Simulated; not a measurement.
# A point defect in Si: Ga on a Si site

Aim: make a Ga on a Si site in a supercell of 54 atoms of Si, relax it, in the charges 0, -1, and find its formation energy, moment and surroundings.

Method: DFT PBE, scalar-relativistic, plane waves, PAW.

## (1) Starting point

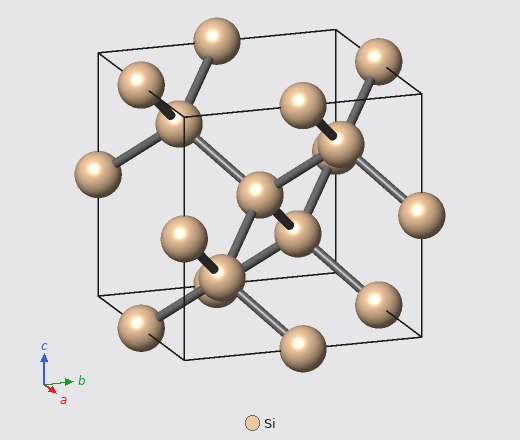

The starting structure, seen slightly off an axis (silicon light orange). The cell drawn here is the conventional one.

As a file:

```cif
data_structure
_symmetry_space_group_name_H-M 'P 1'
_symmetry_Int_Tables_number 1
_cell_length_a 3.8493
_cell_length_b 3.8493
_cell_length_c 3.8493
_cell_angle_alpha 60.000
_cell_angle_beta 60.000
_cell_angle_gamma 60.000
_cell_volume 40.33
loop_
_atom_site_label
_atom_site_type_symbol
_atom_site_fract_x
_atom_site_fract_y
_atom_site_fract_z
_atom_site_occupancy
Si1 Si 0.75000 0.75000 0.75000 1
Si2 Si 0.50000 0.50000 0.50000 1
```

Source of the structure: the Materials Project (structure only).

## (2) Probe: one point at the start

File input.yaml:

```yaml
crystal:
  lattice:
    - [0.0, 2.72185119, 2.72185119]
    - [2.72185119, 0.0, 2.72185119]
    - [2.72185119, 2.72185119, 0.0]
  atoms:
    - { symbol: Si, position: [0.75, 0.75, 0.75] }
    - { symbol: Si, position: [0.5, 0.5, 0.5] }
basis:
  ecutwfc: 420
kpoints:
  mp_grid: { grid: [6, 6, 6] }
hamiltonian:
  xc: pbe
scf:
  occupations: { method: gaussian, width: 0.1 }
output:
  forces: true
  stress: true
  eigenvalues: true
```

Started as:

```bash
$ dft run input.yaml --threads 8 --pin off --max-ram 20480MiB --backend cpu --events-out ev --progress --plain --runs-dir out
```

The program printed, shortened:

```text
Warning: RAYON_NUM_THREADS=8 ignored (pool sized by the plan → 8); use --threads N
[...]
Pseudopotentials: kind: paw
Pseudopotential: Si, paw, valence charge 4, recommended cutoff 420 eV (normal), Si.paw
Functional definition: PBE
[...]
Crystal: 2 atoms, lattice volume = 40.330 Å³
Basis set: ecut = 420 eV, 749 PW (Γ), exchange–correlation on 54×54×54 points (8 copies of the dense FFT grid, shifted against one another)
Bands: 8, of which v1, the nominal top of the filled ones, is band 4 counted from 1 (3 counted from 0)
Symmetry: 48 space group operations
Space group: Fd-3m (ITA 227), of the structure as read, at distance tolerance 3.4e-5 Å
k-points: 16 of 216
[...]
SCF iter   6: F=-1271.594045 eV  HF=-1271.594045 eV  |F-HF|=1.59e-12  |Δ(HF+E_count)|=  6.60e-10  Δρ=7.66e-8  dr2=1.34e-12  ethr=3.86e-12  ⟨swp⟩=1.0  Hψ=384  notcnv=0
[...]
SCF converged after 6 iterations
Free energy (F): -1271.594045 eV
[...]
E sigma→0 (E₀):  -1271.594045 eV
Fermi energy:    6.515569 eV
[...]
--- Forces (eV/Å), atoms counted from 1 ---
  atom   1  Si    -0.00000000     0.00000000    -0.00000000
  atom   2  Si     0.00000000     0.00000000     0.00000000
[...]
--- Stress (GPa, compression-positive) ---
        1.405458      -0.000000      -0.000000
       -0.000000       1.405458      -0.000000
       -0.000000       0.000000       1.405458
  P = ⅓ Tr σ = 1.4055 GPa (14.055 kbar)
--- Band table (eV; the first three rows and the last of 16) ---
  k-point 0: bands = ["-5.7515", "6.1624", "6.1624", "6.1624", "8.7170", "8.7170", "8.7170", "9.4446"]
[...]
```

It took 0.59 s on 8 threads of AMD EPYC (Zen 3), shared host; peak memory 0.3 GiB.

From the probe: pressure 1.4 GPa, largest force 0.00 eV/Å, gap on this mesh 0.72 eV. By this gap the next run takes a mesh of 8×8×8 and a smearing of 0.02 eV.

## (3) Relaxing cell and atoms

input.yaml, as its differences from that of step 2:

```diff
@@ -11,3 +11,3 @@
 kpoints:
-  mp_grid: { grid: [6, 6, 6] }
+  mp_grid: { grid: [8, 8, 8] }
 hamiltonian:
@@ -15,3 +15,3 @@
 scf:
-  occupations: { method: gaussian, width: 0.1 }
+  occupations: { method: gaussian, width: 0.02 }
 output:
@@ -20 +20,6 @@
   eigenvalues: true
+relax:
+  adjacent_minimum: "off"
+  f_tol: 0.005
+  max_steps: 80
+  cell: { stress_tol: 0.05 }
```

Started as:

```bash
$ dft run input.yaml --threads 8 --pin off --max-ram 20480MiB --backend cpu --events-out ev --progress --plain --runs-dir out
```

The program printed:

```text
Warning: RAYON_NUM_THREADS=8 ignored (pool sized by the plan → 8); use --threads N
Engine: dft, x86_64-unknown-linux-gnu
[... 3 set-up lines as earlier in the session ...]
  parameter kappa = 0.804
  parameter beta = 0.06672455060314922
  exchange = pbe_x(kappa = kappa, mu = beta*pi^2/3)
  correlation = pbe_c(beta = beta)
Crystal: 2 atoms, lattice volume = 40.330 Å³
Basis set: ecut = 420 eV, 749 PW (Γ), exchange–correlation on 54×54×54 points (8 copies of the dense FFT grid, shifted against one another)
Bands: 8, of which v1, the nominal top of the filled ones, is band 4 counted from 1 (3 counted from 0)
[... 2 set-up lines as earlier in the session ...]
k-points: 29 of 512
Non-local potential: Si, projectors of the file, l = 0: 2, l = 1: 2, l = 2: 2
PAW form: soft (Blöchl's): semilocal exchange-correlation on the pseudo side does not see the compensation charge
PAW one-centre angular grid: Si, 110 points (default); XC on 64 Gauss nodes
Initial density: superposition of atomic densities (neutral atoms: chi_scale 0, normalization atom), corrected by the library's trained network
Initial wavefunctions: pseudopotential atomic-orbital guess
Functional: x = pbe(κ = 0.804, μ = 0.2195149727645171), c = pbe(β = 0.06672455060314922)
SCF iter   1: F=—  HF=-1271.613621 eV  |F-HF|=—  |Δ(HF+E_count)|=         —  Δρ=1.14e-3  dr2=2.88e-4  ethr=1.77e-3  ⟨swp⟩=6.2  Hψ=2108  notcnv=0
preconditioner: auto → none  [insulator: Δε(μ)=0.625 eV  Ē_g=9.448 eV  σ=0.020 eV  W_gap=1.00  n_scr=8 (ndim 8)  ℏωp=16.5 eV  f_vac=0.000  D(μ)=0.00/eV (n_scr^D=0)  ε∞_Penn≈4.1]
SCF iter   2: F=—  HF=-1271.613992 eV  |F-HF|=—  |Δ(HF+E_count)|=   3.71e-4  Δρ=4.77e-4  dr2=4.71e-5  ethr=3.60e-6  ⟨swp⟩=2.1  Hψ=603  notcnv=0
SCF iter   3: F=—  HF=-1271.614035 eV  |F-HF|=—  |Δ(HF+E_count)|=   4.25e-5  Δρ=9.18e-5  dr2=2.16e-6  ethr=5.89e-7  ⟨swp⟩=2.1  Hψ=349  notcnv=0
SCF iter   4: F=—  HF=-1271.614036 eV  |F-HF|=—  |Δ(HF+E_count)|=   1.30e-6  Δρ=1.99e-5  dr2=1.20e-7  ethr=2.70e-8  ⟨swp⟩=2.0  Hψ=348  notcnv=0
iter 5 did not close the SCF: its close was put off for the readings that it lacked (scf_convergence_deferred on its scf_iter line)
SCF iter   5: F=-1271.614036 eV  HF=-1271.614036 eV  |F-HF|=8.11e-10  |Δ(HF+E_count)|=   2.67e-8  Δρ=2.51e-6  dr2=1.16e-9  ethr=1.50e-9  ⟨swp⟩=2.0  Hψ=348  notcnv=0
SCF iter   6: F=-1271.614036 eV  HF=-1271.614036 eV  |F-HF|=2.96e-12  |Δ(HF+E_count)|=  9.61e-10  Δρ=3.11e-7  dr2=2.45e-11  ethr=1.45e-11  ⟨swp⟩=1.0  Hψ=712  notcnv=0
SCF 1 converged in 6 iterations: F = -1271.614036 eV  dr2 = 2.45e-11
relax step   1: F+E_penalty+E_count = -1271.61403627 eV  Δ(F+E_penalty+E_count) = +0.000e0 eV  max|allowed force component| = 1.850e-17 eV/Å  Δτ_max = 0.0000 Å  P = +1.343 GPa  Ω = 40.330 Å³  (6 SCF iters, dr2 threshold 1.00e-7 eV, accepted)
[... 11 lines left out ...]
relax step   2: F+E_penalty+E_count = -1271.61628412 eV  Δ(F+E_penalty+E_count) = -2.248e-3 eV  max|allowed force component| = 5.089e-17 eV/Å  Δτ_max = 0.0000 Å  P = +0.318 GPa  Ω = 40.778 Å³  energy of the carried Pulay correction = -6.220e-5 eV  (4 SCF iters, dr2 threshold 2.00e-7 eV, accepted)
[... 16 lines left out ...]
relax step   4: F+E_penalty+E_count = -1271.61649663 eV  Δ(F+E_penalty+E_count) = -8.897e-5 eV  max|allowed force component| = 5.782e-17 eV/Å  Δτ_max = 0.0000 Å  P = +0.012 GPa  Ω = 40.919 Å³  stress off target by 1.15e-2 GPa  SCF on the basis re-selected at this cell (its energy is not comparable with the rows above)  (4 SCF iters)
[... 1 line left out ...]
SCF converged after 4 iterations
Free energy (F): -1271.616497 eV
Harris-Foulkes:  -1271.616497 eV  (|F-HF|=8.87e-12)
Internal energy: -1271.616497 eV  (E = F + TS)
E sigma→0 (E₀):  -1271.616497 eV
Fermi energy:    6.329239 eV
--- Per-component energies (eV) ---
  E_band       = 8.031159
  E_kinetic    = 80.156527
  E_local      = -56.161367  (includes V_loc(G=0)·N_el)
  E_nonlocal   = 51.743674
  E_hartree    = 15.187325
  E_xc         = -110.122673
  E_vxc        = -93.154806  (∫ρ·V_xc dr)
  E_paw        = -1025.533991  (= ΣΔE_a)
  E_vpaw       = -4.927528  (= ΣTr[D̂ρ^β])
  E_aug_tail   = 0.000013  (compensation charges beyond the density's cutoff)
  E_ewald      = -226.886004
  E_smearing   = -0.000000  (= −TS)
  E_closure    = 0.000000  (closes the sum)
  Σ components = -1271.616497   (vs F -1271.616497, Δ=0.00e0)
--- Forces (eV/Å), atoms counted from 1 ---
  atom   1  Si     0.00000000     0.00000000     0.00000000
  atom   2  Si    -0.00000000     0.00000000    -0.00000000
  max |Σ_I F_I| component: 9.25e-18 eV/Å
--- Stress (GPa, compression-positive) ---
        0.011541      -0.000000      -0.000000
       -0.000000       0.011541      -0.000000
       -0.000000      -0.000000       0.011541
  P = ⅓ Tr σ = 0.0115 GPa (0.115 kbar)
--- Band table (eV; the first three rows and the last of 29) ---
  k-point 0: bands = ["-5.8086", "6.0052", "6.0052", "6.0052", "8.5564", "8.5564", "8.5564", "9.1216"]
  k-point 1: bands = ["-5.6083", "4.4126", "5.7223", "5.7223", "8.4404", "8.9720", "8.9720", "10.5251"]
  k-point 2: bands = ["-5.0242", "2.1175", "5.2593", "5.2593", "7.9566", "9.4903", "9.4903", "12.7442"]
  k-point 28: bands = ["-1.5884", "-1.5884", "2.2449", "2.2449", "10.2743", "10.2743", "10.9285", "10.9285"]
--- Relaxed structure (3 steps of the walk, 3 accepted, 1 SCFs on fresh bases) ---
  F+E_penalty+E_count = -1271.61649663 eV   max|allowed force component| = 5.782e-17 eV/Å   (the final SCF, on the basis selected at the relaxed cell)
  cell:  # Å, volume = 40.9189 Å³
    - [-3.0572232197373543e-34, 2.735046881971029, 2.735046881971029]
    - [2.735046881971029, -4.076297626316472e-34, 2.735046881971029]
    - [2.735046881971029, 2.735046881971029, -2.038148813158236e-34]
  atoms:
    - { symbol: Si, position: [0.75, 0.75, 0.75] }
    - { symbol: Si, position: [0.5, 0.5, 0.5] }
```

Run time: 2 s. Hardware: 8 threads of AMD EPYC (Zen 3), shared host; peak memory 0.34 GiB.

The steps of the relaxation:

| step | energy from step 1 (eV/cell) | largest force component (eV/Å) | pressure (GPa) | volume (Å³) |
| --- | --- | --- | --- | --- |
| 1 | 0.0000 | 0.0000 | 1.34 | 40.33 |
| 2 | -0.0022 | 0.0000 | 0.32 | 40.78 |
| 3 | -0.0024 | 0.0000 | 0.01 | 40.92 |
| 4 | -0.0025 | 0.0000 | 0.01 | 40.92 |

Step 1 is the start. Step 4 repeats the geometry before it on a plane-wave basis chosen anew for that cell, so its energy need not be comparable with the rows above.

Lengths and angles in the start's conventional setting:

|  | before | after | change |
| --- | --- | --- | --- |
| a (Å) | 5.444 | 5.470 | +0.5 % |
| b (Å) | 5.444 | 5.470 | +0.5 % |
| c (Å) | 5.444 | 5.470 | +0.5 % |
| volume (Å³/atom) | 20.16 | 20.46 | +1.5 % |
| shortest distance (Å) | 2.357 | 2.369 | +0.5 % |
| space group (0.01 Å) | Fd-3m | Fd-3m | same |

Forces and stress were held to the start's 48 operations: a distortion of lower symmetry was not tested.

## (4) Seeking the band edges of the host

File input.yaml:

```yaml
crystal:
  lattice:
    - [0.0, 2.735046882, 2.735046882]
    - [2.735046882, 0.0, 2.735046882]
    - [2.735046882, 2.735046882, 0.0]
  atoms:
    - { symbol: Si, position: [0.75, 0.75, 0.75] }
    - { symbol: Si, position: [0.5, 0.5, 0.5] }
basis:
  ecutwfc: 420
  xc_grid: 2
kpoints:
  mp_grid: { grid: [8, 8, 8] }
  band_path: { path: [VBM, CBM], npoints: 2 }
hamiltonian:
  xc: pbe
scf:
  occupations: { method: gaussian, width: 0.01 }
output:
  forces: true
  stress: true
  eigenvalues: true
```

Started as:

```bash
$ dft run input.yaml --threads 8 --pin off --max-ram 20480MiB --backend cpu --events-out ev --progress --plain --runs-dir out
```

The program printed, shortened:

```text
[...]
SCF converged after 6 iterations
Free energy (F): -1271.616497 eV
[...]
E sigma→0 (E₀):  -1271.616497 eV
Fermi energy:    6.329399 eV
[...]
--- Forces (eV/Å), atoms counted from 1 ---
  atom   1  Si     0.00000000     0.00000000     0.00000000
  atom   2  Si     0.00000000     0.00000000     0.00000000
[...]
--- Stress (GPa, compression-positive) ---
        0.011548       0.000000      -0.000000
       -0.000000       0.011548      -0.000000
        0.000000       0.000000       0.011548
  P = ⅓ Tr σ = 0.0115 GPa (0.115 kbar)
--- Band table (eV; the first three rows and the last of 29) ---
  k-point 0: bands = ["-5.8086", "6.0052", "6.0052", "6.0052", "8.5564", "8.5564", "8.5564", "9.1216"]
[...]
```

Wall time 2.7 s (8 threads of AMD EPYC (Zen 3), shared host); peak memory 0.32 GiB.

Valence top (0.000, 0.000, 0.000), conduction bottom (0.000, 0.419, 0.419) in fractional k; the gap is 0.608 eV.

## (5) Screening of the host, by linear response

File input.yaml:

```yaml
crystal:
  lattice:
    - [0.0, 2.735046882, 2.735046882]
    - [2.735046882, 0.0, 2.735046882]
    - [2.735046882, 2.735046882, 0.0]
  atoms:
    - { symbol: Si, position: [0.75, 0.75, 0.75] }
    - { symbol: Si, position: [0.5, 0.5, 0.5] }
basis:
  ecutwfc: 420
kpoints:
  mp_grid: { grid: [8, 8, 8] }
hamiltonian:
  xc: pbe
scf:
  occupations: { method: fixed }
output: {}
phonons:
  method: dfpt
  dielectric: true
  rigid_motions: translations
```

Started as:

```bash
$ dft run input.yaml --threads 8 --pin off --max-ram 20480MiB --backend cpu --events-out ev --progress --plain --runs-dir out
```

The program printed:

```text
Warning: RAYON_NUM_THREADS=8 ignored (pool sized by the plan → 8); use --threads N
[... 8 set-up lines as earlier in the session ...]
Crystal: 2 atoms, lattice volume = 40.919 Å³
Basis set: ecut = 420 eV, 821 PW (Γ), exchange–correlation on 64×64×64 points (8 copies of the dense FFT grid, shifted against one another)
Bands: 8, of which v1, the nominal top of the filled ones, is band 4 counted from 1 (3 counted from 0)
[... 1 set-up line as earlier in the session ...]
k-points: 95 of 512 (irreducible under 4 space group operations, time reversal used)
[... 6 set-up lines as earlier in the session ...]
SCF iter   1: F=—  HF=-1271.616113 eV  |F-HF|=—  |Δ(HF+E_count)|=         —  Δρ=1.24e-3  dr2=3.95e-4  ethr=1.77e-3  ⟨swp⟩=4.3  Hψ=5471  notcnv=0  defer=169
preconditioner: auto → none  [insulator: Δε(μ)=0.647 eV  Ē_g=9.378 eV  n_scr=8 (ndim 8)  ℏωp=16.4 eV  f_vac=0.000  ε∞_Penn≈4.1]
SCF iter   2: F=—  HF=-1271.616449 eV  |F-HF|=—  |Δ(HF+E_count)|=   3.37e-4  Δρ=5.14e-4  dr2=6.10e-5  ethr=4.94e-6  ⟨swp⟩=2.1  Hψ=2022  notcnv=0  defer=180
SCF iter   3: F=—  HF=-1271.616495 eV  |F-HF|=—  |Δ(HF+E_count)|=   4.54e-5  Δρ=9.36e-5  dr2=2.27e-6  ethr=7.62e-7  ⟨swp⟩=2.0  Hψ=1140  notcnv=0  defer=169
SCF iter   4: F=—  HF=-1271.616497 eV  |F-HF|=—  |Δ(HF+E_count)|=   2.22e-6  Δρ=1.22e-5  dr2=4.08e-8  ethr=2.84e-8  ⟨swp⟩=2.0  Hψ=1140  notcnv=0  defer=56
SCF iter   5: F=—  HF=-1271.616497 eV  |F-HF|=—  |Δ(HF+E_count)|=   3.80e-7  Δρ=1.04e-6  dr2=1.68e-10  ethr=5.10e-10  ⟨swp⟩=2.9  Hψ=1160  notcnv=0  defer=26
SCF iter   6: F=-1271.616497 eV  HF=-1271.616497 eV  |F-HF|=2.27e-13  |Δ(HF+E_count)|=  3.75e-10  Δρ=2.65e-8  dr2=2.52e-13  ethr=1.25e-12  ⟨swp⟩=7.6  Hψ=4778  notcnv=0
SCF 1 converged in 6 iterations: F = -1271.616497 eV  dr2 = 2.52e-13
NSCF: frozen V_eff on 34 k-points
DFPT response loops at Γ: preconditioner auto → none (the input reference at scf.mixing.eps_inf says where Resta's filter doesn't serve); β = 0.50; Broyden in place of MSR1
── the response to a field inside a basis, on 8×8×8 k-points: an SCF that follows is theirs, and a resumed run solves both again ──
Bands: 5, of which v1, the nominal top of the filled ones, is band 4 counted from 1 (3 counted from 0)
k-points: 60 of 512 (irreducible under 12 space group operations)
[... 2 lines left out ...]
Eigensolver: Dense (60 Hₖ)
[... 4 lines left out ...]
SCF 1 converged in 3 iterations: F = -1271.620017 eV  dr2 = 5.78e-9
DFPT response loops at Γ: mixed as the last ones told, above
WARN: field response: ε∞ stands inside a basis, on 8×8×8 points; the force constants stand on the 8×8×8 k-mesh, whose period is 11.16 times the interband length at k = (0.0000, 0.0000, 0.0000), direct gap 2.551 eV, under 14: take them and everything formed from them as unconverged, and compare with a denser kpoints.mp_grid
SCF converged after 6 iterations
Free energy (F): -1271.616497 eV
Harris-Foulkes:  -1271.616497 eV  (|F-HF|=2.27e-13)
Internal energy: -1271.616497 eV  (E = F + TS)
E sigma→0 (E₀):  -1271.616497 eV
Fermi energy:    6.005167 eV
--- Per-component energies (eV) ---
  E_band       = 8.031158
  E_kinetic    = 80.156525
  E_local      = -56.161364  (includes V_loc(G=0)·N_el)
  E_nonlocal   = 51.743673
  E_hartree    = 15.187323
  E_xc         = -110.122672
  E_vxc        = -93.154805  (∫ρ·V_xc dr)
  E_paw        = -1025.533991  (= ΣΔE_a)
  E_vpaw       = -4.927527  (= ΣTr[D̂ρ^β])
  E_aug_tail   = 0.000013  (compensation charges beyond the density's cutoff)
  E_ewald      = -226.886004
  E_smearing   = -0.000000  (= −TS)
  E_closure    = 0.000000  (closes the sum)
  Σ components = -1271.616497   (vs F -1271.616497, Δ=0.00e0)
--- Band table (eV; the first three rows and the last of 95) ---
  k-point 0: bands = ["-5.8086", "6.0052", "6.0052", "6.0052", "8.5564", "8.5564", "8.5564", "9.1216"]
  k-point 1: bands = ["-5.6083", "4.4126", "5.7223", "5.7223", "8.4404", "8.9720", "8.9720", "10.5251"]
  k-point 2: bands = ["-5.0242", "2.1175", "5.2593", "5.2593", "7.9566", "9.4903", "9.4903", "12.7442"]
  k-point 94: bands = ["-1.5884", "-1.5884", "2.2449", "2.2449", "10.2743", "10.2743", "10.9285", "10.9285"]
--- Phonons (Γ-DFPT): 1 representative perturbation + reference, on 95 of 512 k-points (Σ response iterations 3) ---
  k mesh reduced under 4 symmetry operations, with k and −k counted as one. Each operation leaves every solved perturbation unchanged. A smaller set is not considered because the run solves the response to a homogeneous field
  ASR residual: 1.981e-6 → 0.000e0 eV/Å²; symmetrization residual: 4.177e-14 eV/Å²
  ASR residual per site (eV/Å²): 1.98e-6 1.98e-6
  Γ frequencies (cm⁻¹): 0.00 0.00 0.00 502.96 502.96 502.96
  ε∞ (high-frequency dielectric tensor):
       12.982324     0.000000     0.000000
        0.000000    12.982324     0.000000
        0.000000     0.000000    12.982324
  ε⁰ (static dielectric tensor: ions relaxed, cell fixed):
       12.982324     0.000000     0.000000
        0.000000    12.982324     0.000000
        0.000000     0.000000    12.982324
  ε⁰ − ε∞ (ionic part):
        0.000000    -0.000000    -0.000000
       -0.000000     0.000000    -0.000000
       -0.000000    -0.000000     0.000000
  softest optical mode at Γ: 502.96 cm⁻¹; the repairs (sum rule, projections) moved no ω² at Γ by more than (0.14 cm⁻¹)²
  Born effective charges Z* (e; rows j = field, columns β = displacement):
    site 0:
        -0.00000   -0.00000   -0.00000
         0.00000    0.00000    0.00000
        -0.00000    0.00000   -0.00000
    site 1:
         0.00000    0.00000    0.00000
        -0.00000   -0.00000   -0.00000
         0.00000   -0.00000    0.00000
  Z* charge neutrality: 8.703e-4 e pre-enforcement
  solved inside a basis spanned on kpoints, on 8×8×8 k-points, its susceptibility summed on 12×12×12: ε∞ is read to err by 4.4e-2, Z* by 4.7e-3 e (field_mesh: kpoints solves on kpoints)
  optical modes at Γ without the LO–TO term, one row a degenerate level:
      ω (cm⁻¹)  modes    IR ((D/Å)²/amu)
        502.96      3             0.0000
  optical modes at Γ + LO–TO along q̂ = [1.0000, 0.0000, 0.0000]:
      ω (cm⁻¹)  modes    IR ((D/Å)²/amu)
        502.96      3             0.0000
  optical modes at Γ + LO–TO along q̂ = [0.0000, 1.0000, 0.0000]:
      ω (cm⁻¹)  modes    IR ((D/Å)²/amu)
        502.96      3             0.0000
  optical modes at Γ + LO–TO along q̂ = [0.0000, 0.0000, 1.0000]:
      ω (cm⁻¹)  modes    IR ((D/Å)²/amu)
        502.96      3             0.0000
```

It took 9.7 s on 8 threads of AMD EPYC (Zen 3), shared host; peak memory 0.48 GiB.

The static tensor (mean 12.98) goes into the defect inputs, where it screens the image charges.

(Part 1 of 3 ends here.)
